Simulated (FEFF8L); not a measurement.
# EXAFS of TiSi₂ at the Si K edge

Zhiqinite (TiSi₂) (space group Fddd, No. 70); a = 4.773 Å, b = 8.236 Å and c = 8.523 Å. The EXAFS of the Si atoms was computed with FEFF from the structure: scattering paths within 5.2 Å, amplitude factor 1. Left: the oscillations, weighted by k². Right: the size of their Fourier transform over k from 3 to 11.5 1/Å. Ticks at the foot mark the neighbours' distances.

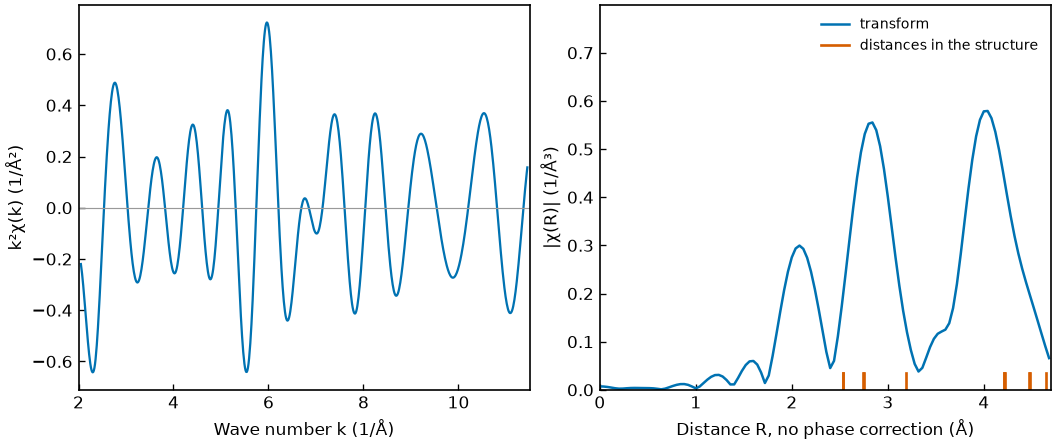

The nearest neighbours are two Ti at 2.54 Å, two Si at 2.54 Å, three Ti at 2.74 Å and three Si at 2.75 Å. The transform's peaks needn't stand at these distances: no phase correction is made, shells interfere, scattering over several neighbours adds peaks of its own, and a heavy neighbour alone can give two peaks. The highest peak lies at 4.02 Å. The damping is that of 300 K in a Debye model with an assumed Debye temperature of 600 K. One Debye temperature serves for all pairs, so stiff bonds are damped too much and soft ones too little.

Measured cost: 11 s on 1 thread of Arm Neoverse N1, shared host (FEFF8L, EXAFS paths, TiSi2, core hole full).
